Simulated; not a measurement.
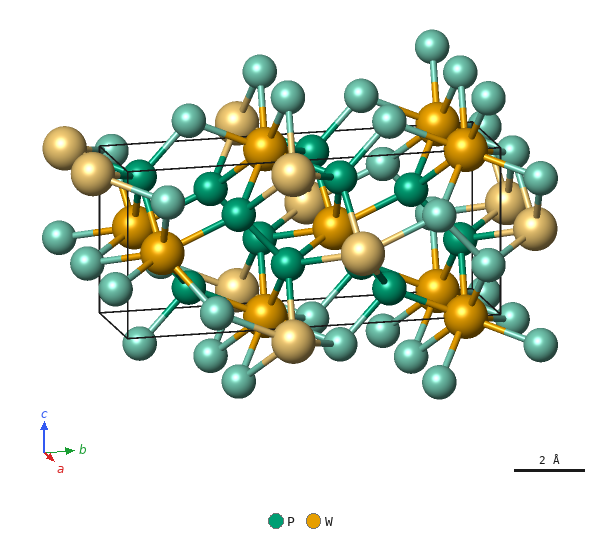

Fig. 1: The structure (ball-and-stick view of the cell 2 times as large as that of the calculation, set on its symmetry axes, seen slightly off an axis; neighbours outside the cell are drawn fainter). An atom can appear more than once, as a periodic image.

# WP2: single-point calculation

- system: WP2 (Cmc2₁, 6 atoms in the cell)
- method: DFT r2SCAN, scalar-relativistic, plane waves, PAW, no spin polarisation

The structure derives from an entry of the Crystallography Open Database. Figures and captions count atoms from 1; the log counts them from 0 in places.

Input
```yaml
crystal:
  lattice:
    - [1.58245, -5.57995, 0.0]
    - [1.58245, 5.57995, 0.0]
    - [0.0, 0.0, 4.9732]
  atoms:
    - { symbol: P, position: [0.5701, 0.4299, 0.3833] }
    - { symbol: P, position: [0.4299, 0.5701, 0.8833] }
    - { symbol: P, position: [0.702, 0.298, 0.6997] }
    - { symbol: P, position: [0.298, 0.702, 0.1997] }
    - { symbol: W, position: [0.90686, 0.09314, 0.5] }
    - { symbol: W, position: [0.09314, 0.90686, 0.0] }
basis:
  ecutwfc: 500
kpoints:
  mp_grid: { grid: [6, 6, 4] }
hamiltonian:
  xc: r2scan
scf:
  occupations: { method: gaussian, width: 0.1 }
output:
  forces: true
  stress: true
  eigenvalues: true
```

Hardware: 1 thread of Arm Neoverse V1, 24 GiB of memory available, shared host.

Command:
```bash
dft run input.yaml --threads 1 --pin off --max-ram 2560MiB --backend cpu --events-out ev --progress --plain --runs-dir out
```

What the program printed
```
Engine: dft, aarch64-unknown-linux-gnu
Pseudopotentials: kind: paw
Pseudopotential: P, paw, valence charge 5, recommended cutoff 500 eV (meta_gga), P.paw
Pseudopotential: W, paw, valence charge 14, recommended cutoff 500 eV (meta_gga), W.paw
Functional definition: r2SCAN
  parameter k0 = 0.174
  parameter k1 = 0.065
  parameter a1 = 4.9479
  exchange = r2scan_x(k0 = k0, k1 = k1, a1 = a1)
  correlation = r2scan_c
Crystal: 6 atoms, lattice volume = 87.827 Å³
Basis set: ecut = 500 eV, 2207 PW (Γ), exchange–correlation on 180×180×160 points (64 copies of the dense FFT grid, shifted against one another)
Bands: 30, of which v1, the nominal top of the filled ones, is band 24 counted from 1 (23 counted from 0)
Symmetry: 4 space group operations
Space group: Cmc21 (ITA 36), of the structure as read, at distance tolerance 4.4e-5 Å
k-points: 39 of 144 (time reversal used)
Non-local potential: P, projectors of the file, l = 0: 2, l = 1: 2, l = 2: 2
Non-local potential: W, projectors of the file, l = 0: 3, l = 1: 2, l = 2: 2, l = 3: 1
PAW form: soft (Blöchl's): semilocal exchange-correlation on the pseudo side does not see the compensation charge
PAW frozen core: P, regenerated for the run's functional (the file was generated under x = pbe(κ = 0.804, μ = 0.2195149727645171), c = pbe(β = 0.06672455060314922))
PAW frozen core: W, regenerated for the run's functional (the file was generated under x = pbe(κ = 0.804, μ = 0.2195149727645171), c = pbe(β = 0.06672455060314922))
PAW one-centre angular grid: P, 302 points (default); XC on 160 Gauss nodes
PAW one-centre angular grid: W, 590 points (default); XC on 160 Gauss nodes
Initial density: superposition of atomic densities (neutral atoms: chi_scale 0, normalization atom), corrected by the library's trained network
Initial wavefunctions: pseudopotential atomic-orbital guess
Functional: x = r2scan, c = r2scan; τ floored in thin density (d = 2e-4 eV/Å³)
SCF iter   1: F=—  HF=-23833.538058 eV  |F-HF|=—  |Δ(HF+E_count)|=         —  Δρ=1.19e-2  dr2=1.66e-1  dr2_τ=1.73e-1  ethr=1.77e-3  ⟨swp⟩=6.4  Hψ=5799  notcnv=0
preconditioner: auto → Kerker (q_TF=auto, 2.467 Å⁻¹)  [metal: Δε(μ)=0.100 eV  Ē_g=8.449 eV  σ=0.100 eV  W_gap=0.44  n_scr=22 (ndim 8)  ℏωp=22.4 eV  f_vac=0.000  D(μ)=1.28/eV (n_scr^D=4)]
SCF iter   2: F=—  HF=-23833.661184 eV  |F-HF|=—  |Δ(HF+E_count)|=   1.23e-1  Δρ=5.38e-3  dr2=1.50e-2  dr2_τ=3.80e-3  ethr=3.45e-4  ⟨swp⟩=2.0  Hψ=2116  notcnv=0  defer=60
SCF iter   3: F=—  HF=-23833.668276 eV  |F-HF|=—  |Δ(HF+E_count)|=   7.09e-3  Δρ=2.54e-3  dr2=3.36e-3  dr2_τ=2.85e-4  ethr=3.13e-5  ⟨swp⟩=2.5  Hψ=1766  notcnv=0  defer=60
SCF iter   4: F=—  HF=-23833.670268 eV  |F-HF|=—  |Δ(HF+E_count)|=   1.99e-3  Δρ=3.56e-4  dr2=1.33e-4  dr2_τ=7.40e-6  ethr=7.00e-6  ⟨swp⟩=2.0  Hψ=1716  notcnv=0  defer=60
SCF iter   5: F=—  HF=-23833.670300 eV  |F-HF|=—  |Δ(HF+E_count)|=   3.21e-5  Δρ=7.34e-5  dr2=8.04e-6  dr2_τ=1.08e-6  ethr=2.77e-7  ⟨swp⟩=2.0  Hψ=1690  notcnv=0  defer=60
SCF iter   6: F=—  HF=-23833.670288 eV  |F-HF|=—  |Δ(HF+E_count)|=   1.22e-5  Δρ=2.32e-5  dr2=6.36e-7  dr2_τ=5.31e-8  ethr=1.68e-8  ⟨swp⟩=2.2  Hψ=1692  notcnv=0  defer=60
SCF iter   7: F=-23833.670288 eV  HF=-23833.670288 eV  |F-HF|=6.94e-9  |Δ(HF+E_count)|=   1.19e-7  Δρ=4.10e-6  dr2=1.53e-8  dr2_τ=6.23e-10  ethr=2.08e-10  ⟨swp⟩=10.8  Hψ=6148  notcnv=0
SCF 1 converged in 7 iterations: F = -23833.670288 eV  dr2 = 1.53e-8
  greatest PAW one-centre occupation: 0.999 electrons in one spin orbital (limit 2), on the W atom at site 5 (counted from 0), in its partial waves of l = 0
```

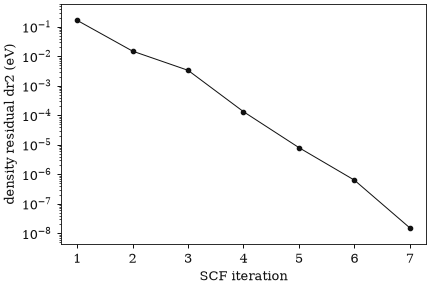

Fig. 2: Convergence of the self-consistent field: density residual dr2 against the SCF iteration. The residual falls at every step.

```
SCF converged after 7 iterations
Free energy (F): -23833.670288 eV
Harris-Foulkes:  -23833.670288 eV  (|F-HF|=6.94e-9)
Internal energy: -23833.664308 eV  (E = F + TS)
E sigma→0 (E₀):  -23833.667298 eV
Entropy (-TS):   -0.005980 eV (-0.997 meV/atom)
Fermi energy:    15.511636 eV
--- Per-component energies (eV) ---
  E_band       = -230.898398
  E_kinetic    = 1199.884827
  E_local      = -2107.763483  (includes V_loc(G=0)·N_el)
  E_nonlocal   = 134.427910
  E_hartree    = 796.680084
  E_xc         = -738.672182
  E_vxc        = -790.829079  (∫ρ·V_xc dr)
  E_paw        = -19490.371959  (= ΣΔE_a)
  E_vpaw       = -299.270316  (= ΣTr[D̂ρ^β])
  E_aug_tail   = -0.000089  (compensation charges beyond the density's cutoff)
  E_vtau       = 39.292238  (kinetic-family band-sum trace: ∫τ·v_τ [+ j·A + Jᵃ·Aᵃ] dr)
  E_ewald      = -3626.310149
  E_core_change = -1.539266  (= ΣΔE_core)
  E_smearing   = -0.005980  (= −TS)
  E_closure    = 0.000000  (closes the sum)
  Σ components = -23833.670288   (vs F -23833.670288, Δ=0.00e0)
--- Forces (eV/Å), atoms counted from 1 ---
  atom   1  P     -0.00000000     0.08169012    -0.03130296
  atom   2  P      0.00000000    -0.08169012    -0.03130296
  atom   3  P     -0.00000000     0.14294221    -0.01082322
  atom   4  P      0.00000000    -0.14294221    -0.01082322
  atom   5  W      0.00000000    -0.04020575     0.04214997
  atom   6  W      0.00000000     0.04020575     0.04214997
  max |Σ_I F_I| component: 4.76e-5 eV/Å
--- Stress (GPa, compression-positive) ---
        2.644326       0.000000       0.000000
        0.000000       1.098809       0.000000
        0.000000       0.000000       1.154748
  P = ⅓ Tr σ = 1.6326 GPa (16.326 kbar)
--- Band table (eV; the first three rows and the last of 39) ---
  k-point 0: bands = ["-60.4701", "-60.4628", "-24.1923", "-24.1818", "-24.1726", "-24.1301", "-24.0629", "-24.0488", "-0.6419", "2.2436", "4.5570", "5.2954", "7.6215", "8.6153", "9.7540", "10.3439", "11.1236", "12.6353", "12.7533", "12.7587", "13.1720", "13.8492", "14.2213", "14.4484", "15.8356", "16.7831", "16.9217", "17.6164", "18.3906", "19.8050"]
  k-point 1: bands = ["-60.4691", "-60.4639", "-24.1895", "-24.1786", "-24.1755", "-24.1434", "-24.0559", "-24.0473", "-0.2492", "1.9540", "4.5073", "4.6206", "7.7762", "8.1758", "9.4418", "11.5196", "11.8001", "12.0577", "12.2615", "12.9268", "13.9275", "14.1584", "14.1666", "15.0677", "16.1050", "16.8793", "17.0422", "18.0509", "18.2469", "19.5210"]
  k-point 2: bands = ["-60.4665", "-60.4665", "-24.1824", "-24.1824", "-24.1654", "-24.1654", "-24.0480", "-24.0480", "0.8122", "0.8122", "4.5210", "4.5210", "7.3102", "7.3102", "11.4277", "11.4277", "11.8641", "11.8641", "12.4292", "12.4292", "14.2235", "14.2235", "15.2192", "15.2192", "16.5191", "16.5191", "17.4680", "17.4680", "19.5304", "19.5304"]
  k-point 38: bands = ["-60.4665", "-60.4665", "-24.1825", "-24.1825", "-24.1704", "-24.1704", "-24.0432", "-24.0432", "1.4080", "1.4080", "2.9748", "2.9748", "9.4612", "9.4612", "10.7490", "10.7490", "12.1582", "12.1582", "12.1984", "12.1984", "13.6005", "13.6005", "14.2226", "14.2226", "16.5796", "16.5796", "18.3035", "18.3035", "18.7448", "18.7448"]
```

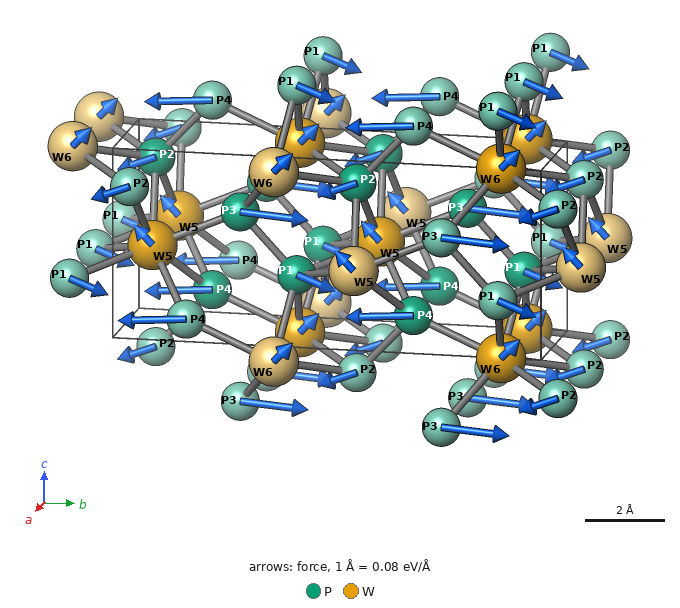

Fig. 3: Forces on the atoms as blue arrows (ball-and-stick view of the cell 2 times as large as that of the calculation, set on its symmetry axes, seen slightly off an axis; neighbours outside the cell are drawn fainter; atoms are numbered from 1 in the order of the input). The largest act on P3, P4 (0.14 eV/Å); P1, P2 (0.09 eV/Å); W5, W6 (0.06 eV/Å). The geometry is not a stationary point of this energy.

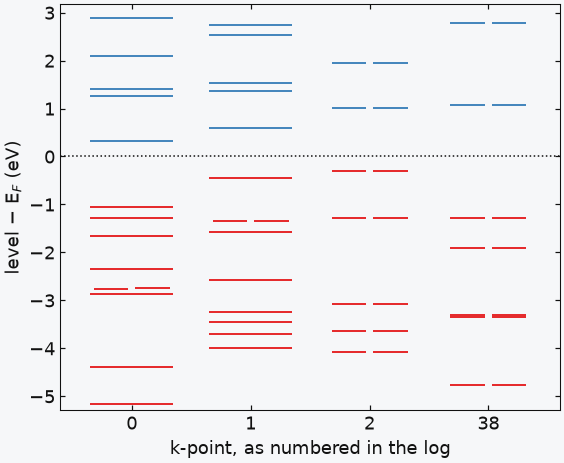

Fig. 4: Kohn–Sham levels near the Fermi level (dotted) at the few k-points that the log prints; levels within 0.02 eV of each other stand side by side. The system is metallic on the full mesh.

Results in brief

| quantity | value |
| --- | --- |
| outcome | converged |
| space group (tolerance 0.01 Å) | Cmc2₁ (36) |
| electrons treated | 48 |
| free energy | −23833.6703 eV |
| Fermi energy | 15.512 eV |
| gap on the k-point mesh | none (metallic) |
| pressure | 1.63 GPa |
| largest force (length of the vector) | 0.143 eV/Å |
| wall time | 23 s |
| peak memory | 0.68 GiB |

Spin–orbit coupling is left out, which matters for W.
